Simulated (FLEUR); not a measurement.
# Zn (Zinc) (P6_3/mmc) in FLEUR: settings compared, part 2 of 2

FLEUR MaX-R8.1 (later development tree). The steps go on from the part before.

### 3 Equation of state, r2SCAN, 14.41 Å³/atom (volume scaled by 0.94)

Contents of inp.xml:

```xml
<?xml version="1.0" encoding="UTF-8" standalone="no"?>
<fleurInput fleurInputVersion="0.39">
   <comment>
      Zn                                                                                                  
   </comment>
   <calculationSetup>
      <cutoffs Kmax="4.32" Gmax="13.4" GmaxXC="13.4" numbands="0"/>
      <scfLoop itmax="80" minDistance="0.0001" maxIterBroyd="30" imix="Anderson" alpha="0.05" precondParam="0.0" spinf="2.0" sdNocoIR="T"/>
      <coreElectrons ctail="F" frcor="F" kcrel="0" coretail_lmax="0"/>
      <xcFunctional name="LibXC" relativisticCorrections="F">
         <LibXCName exchange="mgga_x_r2scan" correlation="mgga_c_r2scan"/>
         <AuxGGA exchange="117" correlation="130"/>
      </xcFunctional>
      <magnetism jspins="1"/>
      <soc l_soc="F" theta="0.0" phi="0.0" spav="F"/>
      <expertModes spex="0" secvar="F"/>
      <geometryOptimization l_f="F" forcealpha="1.0" forcemix="BFGS" epsdisp="0.00001" epsforce="0.00001"/>
      <ldaU l_linMix="F" mixParam="0.05" spinf="1.0"/>
   </calculationSetup>
   <cell>
      <bzIntegration valenceElectrons="40.0" mode="hist" fermiSmearingEnergy="0.00183747">
         <kPointListSelection listName="default-1"/>
         <!-- k-points included here -->
         <xi:include xmlns:xi="http://www.w3.org/2001/XInclude" href="kpts.xml"> </xi:include>
      </bzIntegration>
      <!-- symmetry operations included here -->
      <xi:include xmlns:xi="http://www.w3.org/2001/XInclude" href="sym.xml"> </xi:include>
      <bulkLattice scale="0.9795861087">
         <bravaisMatrix>
            <row-1>    5.0455687526819997     0.0000000000000000     0.0000000000000000</row-1>
            <row-2>   -2.5227843763409998     4.3695907163551642     0.0000000000000000</row-2>
            <row-3>    0.0000000000000000     0.0000000000000000     9.3843799347635990</row-3>
         </bravaisMatrix>
      </bulkLattice>
   </cell>
   <atomSpecies>
      <species name="Zinc (Zn)" element="Zn" atomicNumber="30">
         <mtSphere radius="2.27" gridPoints="773" logIncrement="0.016"/>
         <atomicCutoffs lmax="9" lnonsphr="9"/>
         <electronConfig flipSpins="F">
            <coreConfig>(1s1/2) (2s1/2) (2p1/2) (2p3/2)</coreConfig>
            <valenceConfig>(3s1/2) (3p1/2) (3p3/2) (4s1/2) (3d3/2) (3d5/2)</valenceConfig>
         </electronConfig>
         <energyParameters s="4" p="4" d="3" f="4"/>
         <lo type="SCLO" l="0" n="3" eDeriv="0"/>
         <lo type="SCLO" l="1" n="3" eDeriv="0"/>
         <lo type="SCLO" l="1" n="3" eDeriv="1"/>
         <lo type="HELO" l="2" n="4" eDeriv="0"/>
         <lo type="HELO" l="2" n="4" eDeriv="1"/>
         <lo type="SCLO" l="3" n="4" eDeriv="2"/>
      </species>
   </atomSpecies>
   <atomGroups>
      <atomGroup species="Zinc (Zn)">
         <relPos label="                   1">-1.000/3.000 1.000/3.000 -1.000/4.000</relPos>
         <relPos label="                   2">1.000/3.000 -1.000/3.000 1.000/4.000</relPos>
         <force calculate="T" relaxXYZ="TTT"/>
      </atomGroup>
   </atomGroups>
   <output dos="F" band="F" slice="F">
      <checks vchk="F" cdinf="F"/>
      <bandDOS minEnergy="-.5*Htr" maxEnergy="0.5*Htr" sigma="0.015" storeEVData="T"/>
      <vacuumDOS vacdos="F" integ="F" star="F" nstars="0" locx1="0.0" locy1="0.0" locx2="0.0" locy2="0.0" nstm="0" tworkf="0.0"/>
      <unfoldingBand unfoldBand="F" supercellX="1" supercellY="1" supercellZ="1"/>
      <plotting iplot="0" polar="F">
         <plot TwoD="T" vec1="  1.0  0.0  0.0" vec2="  0.0  1.0  0.0" vec3="  0.0  0.0  1.0" zero="  0.0  0.0  0.0" file="plot"/>
      </plotting>
      <chargeDensitySlicing numkpt="0" minEigenval="0.0" maxEigenval="0.0" nnne="0" pallst="F"/>
      <specialOutput eonly="F"/>
      <moessbauerParams electricFieldGradient="T" isomerShift="T" coreHyperfine="T" valenceHyperfine="T"/>
      <magneticCircularDichroism mcd="F" energyLo="-10.0" energyUp="0.0"/>
   </output>
  <!-- We include the file relax.xml here to enable relaxations (see documentation) -->
  <xi:include xmlns:xi="http://www.w3.org/2001/XInclude" href="relax.xml"> <xi:fallback/> </xi:include>
</fleurInput>
```

Potentials or basis: all-electron, FLAPW.

Command:

```console
$ inpgen -f crystal.txt -profile fastHighL
$ # inp.xml edited to the form shown
$ fleur_MPI
```

The program printed:

```text
Welcome to FLEUR        (www.flapw.de)
      MaX-Release 8.1          (www.max-centre.eu)
 func_ids         498         497         498         497
 MetaGGA potential functional detected - V_tau will be computed
 Auxiliary Potential for radial basis: exchange=         117  correlation=         130
The functional 'Re-regularized SCAN exchange by Furness et al' is an exchange functional, it belongs to the 'MGGA' family and is defined in the reference(s):
[1] J. W. Furness, A. D. Kaplan, J. Ning, J. P. Perdew, and J. Sun.,  J. Phys. Chem. Lett. 11, 8208-8215 (2020)
[2] J. W. Furness, A. D. Kaplan, J. Ning, J. P. Perdew, and J. Sun.,  J. Phys. Chem. Lett. 11, 9248-9248 (2020)
The functional 'Re-regularized SCAN correlation by Furness et al' is a correlation functional, it belongs to the 'MGGA' family and is defined in the reference(s):
[1] J. W. Furness, A. D. Kaplan, J. Ning, J. P. Perdew, and J. Sun.,  J. Phys. Chem. Lett. 11, 8208-8215 (2020)
[2] J. W. Furness, A. D. Kaplan, J. Ning, J. P. Perdew, and J. Sun.,  J. Phys. Chem. Lett. 11, 9248-9248 (2020)
 Using same functional for VXC and EXC

 ========== k-point set info ==========
 Selected k-point list: default-1
 k-point list type: mesh
 11 x 11 x 6
 Number of k points: 64

 ------------Calculation Setup---------------------------
 Number of MPI-tasks      :            1
 Number of PE/node        :            1
 Number of OMP-threads    :            1
 Most efficient MPI parallelization for:
           1           2           4           8          16          32          64
 Additional eigenvalue parallelization possible
 Number of basis functions:          360
 Approximate size of matrices (H+S) per k-point:         0.002 GB
 --------------------------------------------------------
The functional 'Hammer, Hansen, and Norskov' is an exchange functional, it belongs to the 'GGA' family and is defined in the reference(s):
[1] B. Hammer, L. B. Hansen, and J. K. Nørskov.,  Phys. Rev. B 59, 7413 (1999)
The functional 'Perdew, Burke & Ernzerhof' is a correlation functional, it belongs to the 'GGA' family and is defined in the reference(s):
[1] J. P. Perdew, K. Burke, and M. Ernzerhof.,  Phys. Rev. Lett. 77, 3865 (1996)
[2] J. P. Perdew, K. Burke, and M. Ernzerhof.,  Phys. Rev. Lett. 78, 1396 (1997)
 Using same functional for VXC and EXC
 Using auxiliary GGA potential for the first iteration of MetaGGA calculation.
 Reset of history
 Reset of history
 Iteration:     1   Distance:      23.41382970 me/bohr^3
The functional 'Hammer, Hansen, and Norskov' is an exchange functional, it belongs to the 'GGA' family and is defined in the reference(s):
[1] B. Hammer, L. B. Hansen, and J. K. Nørskov.,  Phys. Rev. B 59, 7413 (1999)
The functional 'Perdew, Burke & Ernzerhof' is a correlation functional, it belongs to the 'GGA' family and is defined in the reference(s):
[1] J. P. Perdew, K. Burke, and M. Ernzerhof.,  Phys. Rev. Lett. 77, 3865 (1996)
[2] J. P. Perdew, K. Burke, and M. Ernzerhof.,  Phys. Rev. Lett. 78, 1396 (1997)
 Using same functional for VXC and EXC
 Iteration:     2   Distance:      21.55904797 me/bohr^3
The functional 'Hammer, Hansen, and Norskov' is an exchange functional, it belongs to the 'GGA' family and is defined in the reference(s):
[1] B. Hammer, L. B. Hansen, and J. K. Nørskov.,  Phys. Rev. B 59, 7413 (1999)
The functional 'Perdew, Burke & Ernzerhof' is a correlation functional, it belongs to the 'GGA' family and is defined in the reference(s):
[1] J. P. Perdew, K. Burke, and M. Ernzerhof.,  Phys. Rev. Lett. 77, 3865 (1996)
[2] J. P. Perdew, K. Burke, and M. Ernzerhof.,  Phys. Rev. Lett. 78, 1396 (1997)
 Using same functional for VXC and EXC
 Iteration:     3   Distance:      20.44116416 me/bohr^3
The functional 'Hammer, Hansen, and Norskov' is an exchange functional, it belongs to the 'GGA' family and is defined in the reference(s):
[1] B. Hammer, L. B. Hansen, and J. K. Nørskov.,  Phys. Rev. B 59, 7413 (1999)
The functional 'Perdew, Burke & Ernzerhof' is a correlation functional, it belongs to the 'GGA' family and is defined in the reference(s):
[1] J. P. Perdew, K. Burke, and M. Ernzerhof.,  Phys. Rev. Lett. 77, 3865 (1996)
[2] J. P. Perdew, K. Burke, and M. Ernzerhof.,  Phys. Rev. Lett. 78, 1396 (1997)
 Using same functional for VXC and EXC
 Iteration:     4   Distance:       5.10362140 me/bohr^3
The functional 'Hammer, Hansen, and Norskov' is an exchange functional, it belongs to the 'GGA' family and is defined in the reference(s):
[1] B. Hammer, L. B. Hansen, and J. K. Nørskov.,  Phys. Rev. B 59, 7413 (1999)
The functional 'Perdew, Burke & Ernzerhof' is a correlation functional, it belongs to the 'GGA' family and is defined in the reference(s):
[1] J. P. Perdew, K. Burke, and M. Ernzerhof.,  Phys. Rev. Lett. 77, 3865 (1996)
[2] J. P. Perdew, K. Burke, and M. Ernzerhof.,  Phys. Rev. Lett. 78, 1396 (1997)
 Using same functional for VXC and EXC
 Iteration:     5   Distance:       1.43475739 me/bohr^3
The functional 'Hammer, Hansen, and Norskov' is an exchange functional, it belongs to the 'GGA' family and is defined in the reference(s):
[1] B. Hammer, L. B. Hansen, and J. K. Nørskov.,  Phys. Rev. B 59, 7413 (1999)
The functional 'Perdew, Burke & Ernzerhof' is a correlation functional, it belongs to the 'GGA' family and is defined in the reference(s):
[1] J. P. Perdew, K. Burke, and M. Ernzerhof.,  Phys. Rev. Lett. 77, 3865 (1996)
[2] J. P. Perdew, K. Burke, and M. Ernzerhof.,  Phys. Rev. Lett. 78, 1396 (1997)
 Using same functional for VXC and EXC
 Iteration:     6   Distance:       0.91983160 me/bohr^3
The functional 'Hammer, Hansen, and Norskov' is an exchange functional, it belongs to the 'GGA' family and is defined in the reference(s):
[1] B. Hammer, L. B. Hansen, and J. K. Nørskov.,  Phys. Rev. B 59, 7413 (1999)
The functional 'Perdew, Burke & Ernzerhof' is a correlation functional, it belongs to the 'GGA' family and is defined in the reference(s):
[1] J. P. Perdew, K. Burke, and M. Ernzerhof.,  Phys. Rev. Lett. 77, 3865 (1996)
[2] J. P. Perdew, K. Burke, and M. Ernzerhof.,  Phys. Rev. Lett. 78, 1396 (1997)
 Using same functional for VXC and EXC
 Iteration:     7   Distance:       0.14367588 me/bohr^3
The functional 'Hammer, Hansen, and Norskov' is an exchange functional, it belongs to the 'GGA' family and is defined in the reference(s):
[1] B. Hammer, L. B. Hansen, and J. K. Nørskov.,  Phys. Rev. B 59, 7413 (1999)
The functional 'Perdew, Burke & Ernzerhof' is a correlation functional, it belongs to the 'GGA' family and is defined in the reference(s):
[1] J. P. Perdew, K. Burke, and M. Ernzerhof.,  Phys. Rev. Lett. 77, 3865 (1996)
[2] J. P. Perdew, K. Burke, and M. Ernzerhof.,  Phys. Rev. Lett. 78, 1396 (1997)
 Using same functional for VXC and EXC
 Iteration:     8   Distance:       0.09301898 me/bohr^3
The functional 'Hammer, Hansen, and Norskov' is an exchange functional, it belongs to the 'GGA' family and is defined in the reference(s):
[1] B. Hammer, L. B. Hansen, and J. K. Nørskov.,  Phys. Rev. B 59, 7413 (1999)
The functional 'Perdew, Burke & Ernzerhof' is a correlation functional, it belongs to the 'GGA' family and is defined in the reference(s):
[1] J. P. Perdew, K. Burke, and M. Ernzerhof.,  Phys. Rev. Lett. 77, 3865 (1996)
[2] J. P. Perdew, K. Burke, and M. Ernzerhof.,  Phys. Rev. Lett. 78, 1396 (1997)
 Using same functional for VXC and EXC
 Iteration:     9   Distance:       0.00981735 me/bohr^3
The functional 'Hammer, Hansen, and Norskov' is an exchange functional, it belongs to the 'GGA' family and is defined in the reference(s):
[1] B. Hammer, L. B. Hansen, and J. K. Nørskov.,  Phys. Rev. B 59, 7413 (1999)
The functional 'Perdew, Burke & Ernzerhof' is a correlation functional, it belongs to the 'GGA' family and is defined in the reference(s):
[1] J. P. Perdew, K. Burke, and M. Ernzerhof.,  Phys. Rev. Lett. 77, 3865 (1996)
[2] J. P. Perdew, K. Burke, and M. Ernzerhof.,  Phys. Rev. Lett. 78, 1396 (1997)
 Using same functional for VXC and EXC
 Iteration:    10   Distance:       0.01156586 me/bohr^3
The functional 'Hammer, Hansen, and Norskov' is an exchange functional, it belongs to the 'GGA' family and is defined in the reference(s):
[1] B. Hammer, L. B. Hansen, and J. K. Nørskov.,  Phys. Rev. B 59, 7413 (1999)
The functional 'Perdew, Burke & Ernzerhof' is a correlation functional, it belongs to the 'GGA' family and is defined in the reference(s):
[1] J. P. Perdew, K. Burke, and M. Ernzerhof.,  Phys. Rev. Lett. 77, 3865 (1996)
[2] J. P. Perdew, K. Burke, and M. Ernzerhof.,  Phys. Rev. Lett. 78, 1396 (1997)
 Using same functional for VXC and EXC
 Iteration:    11   Distance:       0.00119367 me/bohr^3
The functional 'Hammer, Hansen, and Norskov' is an exchange functional, it belongs to the 'GGA' family and is defined in the reference(s):
[1] B. Hammer, L. B. Hansen, and J. K. Nørskov.,  Phys. Rev. B 59, 7413 (1999)
The functional 'Perdew, Burke & Ernzerhof' is a correlation functional, it belongs to the 'GGA' family and is defined in the reference(s):
[1] J. P. Perdew, K. Burke, and M. Ernzerhof.,  Phys. Rev. Lett. 77, 3865 (1996)
[2] J. P. Perdew, K. Burke, and M. Ernzerhof.,  Phys. Rev. Lett. 78, 1396 (1997)
 Using same functional for VXC and EXC
 Iteration:    12   Distance:       0.00023024 me/bohr^3
The functional 'Hammer, Hansen, and Norskov' is an exchange functional, it belongs to the 'GGA' family and is defined in the reference(s):
[1] B. Hammer, L. B. Hansen, and J. K. Nørskov.,  Phys. Rev. B 59, 7413 (1999)
The functional 'Perdew, Burke & Ernzerhof' is a correlation functional, it belongs to the 'GGA' family and is defined in the reference(s):
[1] J. P. Perdew, K. Burke, and M. Ernzerhof.,  Phys. Rev. Lett. 77, 3865 (1996)
[2] J. P. Perdew, K. Burke, and M. Ernzerhof.,  Phys. Rev. Lett. 78, 1396 (1997)
 Using same functional for VXC and EXC
 Iteration:    13   Distance:       0.00016720 me/bohr^3
The functional 'Hammer, Hansen, and Norskov' is an exchange functional, it belongs to the 'GGA' family and is defined in the reference(s):
[1] B. Hammer, L. B. Hansen, and J. K. Nørskov.,  Phys. Rev. B 59, 7413 (1999)
The functional 'Perdew, Burke & Ernzerhof' is a correlation functional, it belongs to the 'GGA' family and is defined in the reference(s):
[1] J. P. Perdew, K. Burke, and M. Ernzerhof.,  Phys. Rev. Lett. 77, 3865 (1996)
[2] J. P. Perdew, K. Burke, and M. Ernzerhof.,  Phys. Rev. Lett. 78, 1396 (1997)
 Using same functional for VXC and EXC
 Iteration:    14   Distance:       0.00002450 me/bohr^3

 ********************************************************************
 Run finished successfully
 Stop message:
   all done
 ********************************************************************
```

Run time: 40 s. Hardware: 1 thread of Arm Neoverse V2, shared host; peak memory 0.07 GiB.

Results:

| Quantity | Value |
| --- | --- |
| Free energy | -97758.4578 eV |
| Band gap on the k mesh | none (metal or under the smearing width) |
| Valence electrons inside the program's atomic spheres | Zn 18.71 (radii Zn 2.27 bohr) |

Caveat: the meta-GGA is that of a development version, with a GGA for the radial functions and cores and without core tails.

### 4 Equation of state, r2SCAN, 14.72 Å³/atom (volume scaled by 0.96)

inp.xml: that of step 3 with these lines changed.

```diff
@@ -27,3 +27,3 @@
       <xi:include xmlns:xi="http://www.w3.org/2001/XInclude" href="sym.xml"> </xi:include>
-      <bulkLattice scale="0.9795861087">
+      <bulkLattice scale="0.9864848297">
          <bravaisMatrix>
```

Command:

```console
$ inpgen -f crystal.txt -profile fastHighL
$ # inp.xml edited to the form shown
$ fleur_MPI
```

Wall time 42 s (1 thread of Arm Neoverse V2, shared host); peak memory 0.07 GiB.

It converged, with:

```
Free energy                                           : -97758.4547 eV
Band gap on the k mesh                                : none (metal or under the smearing width)
Valence electrons inside the program's atomic spheres : Zn 18.70 (radii Zn 2.27 bohr)
```

Caveat: the meta-GGA is that of a development version, with a GGA for the radial functions and cores and without core tails.

### 5 Equation of state, r2SCAN, 15.33 Å³/atom

inp.xml: that of step 4 with these lines changed.

```diff
@@ -27,3 +27,3 @@
       <xi:include xmlns:xi="http://www.w3.org/2001/XInclude" href="sym.xml"> </xi:include>
-      <bulkLattice scale="0.9864848297">
+      <bulkLattice scale="1.0000000000">
          <bravaisMatrix>
```

Command:

```console
$ inpgen -f crystal.txt -profile fastHighL
$ # inp.xml edited to the form shown
$ fleur_MPI
```

Run time: 45 s. Hardware: 1 thread of Arm Neoverse V2, shared host; peak memory 0.08 GiB.

Results (log left out):

```yaml
Free_energy: -97758.4295 eV
Band_gap_on_the_k_mesh: none (metal or under the smearing width)
Valence_electrons_inside_the_program's_atomic_spheres: Zn 18.66 (radii Zn 2.27 bohr)
```

Caveat: the meta-GGA is that of a development version, with a GGA for the radial functions and cores and without core tails.

### 6 Equation of state, r2SCAN, 15.94 Å³/atom (volume scaled by 1.04)

inp.xml: that of step 5 with these lines changed.

```diff
@@ -27,3 +27,3 @@
       <xi:include xmlns:xi="http://www.w3.org/2001/XInclude" href="sym.xml"> </xi:include>
-      <bulkLattice scale="1.0000000000">
+      <bulkLattice scale="1.0131594038">
          <bravaisMatrix>
```

Potentials or basis: all-electron, FLAPW.

Command:

```console
$ inpgen -f crystal.txt -profile fastHighL
$ # inp.xml edited to the form shown
$ fleur_MPI
```

It took 48 s on 1 thread of Arm Neoverse V2, shared host; peak memory 0.07 GiB.

The run converged. Its results:

```yaml
Free_energy: -97758.3844 eV
Band_gap_on_the_k_mesh: none (metal or under the smearing width)
Valence_electrons_inside_the_program's_atomic_spheres: Zn 18.63 (radii Zn 2.27 bohr)
```

Caveat: the meta-GGA is that of a development version, with a GGA for the radial functions and cores and without core tails.

### 7 Equation of state, r2SCAN, 16.25 Å³/atom (volume scaled by 1.06)

inp.xml: that of step 6 with these lines changed.

```diff
@@ -27,3 +27,3 @@
       <xi:include xmlns:xi="http://www.w3.org/2001/XInclude" href="sym.xml"> </xi:include>
-      <bulkLattice scale="1.0131594038">
+      <bulkLattice scale="1.0196128224">
          <bravaisMatrix>
```

Command:

```console
$ inpgen -f crystal.txt -profile fastHighL
$ # inp.xml edited to the form shown
$ fleur_MPI
```

Run time: 49 s. Hardware: 1 thread of Arm Neoverse V2, shared host; peak memory 0.08 GiB.

Results (log left out):

```
Free energy                                           : -97758.3557 eV
Band gap on the k mesh                                : none (metal or under the smearing width)
Valence electrons inside the program's atomic spheres : Zn 18.62 (radii Zn 2.27 bohr)
```

Caveat: the meta-GGA is that of a development version, with a GGA for the radial functions and cores and without core tails.

### 8 Equation of state, r2SCAN

No new run: the results of the series are fitted here.

Results:

| Quantity | Value |
| --- | --- |
| Equilibrium volume | 14.43 Å³/atom (rough: see the caveat) |
| Bulk modulus at fixed shape and positions | 90 GPa (rough) |

Energy against volume, from the lowest point:
```csv
volume (Å³/atom),energy (meV/atom)
14.410,0.00
14.716,1.56
15.330,14.13
15.943,36.69
16.249,51.03
```

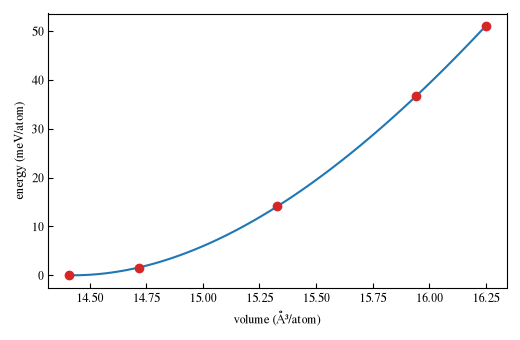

Energy against volume with the fitted curve.

Caveat: the fit and the pressures disagree, or the minimum lies at the end of the range; the meta-GGA is that of a development version, with a GGA for the radial functions and cores and without core tails; the cell was scaled at fixed shape and fractional positions, which overstates the stiffness of a crystal with free parameters, most of all of layers and chains.
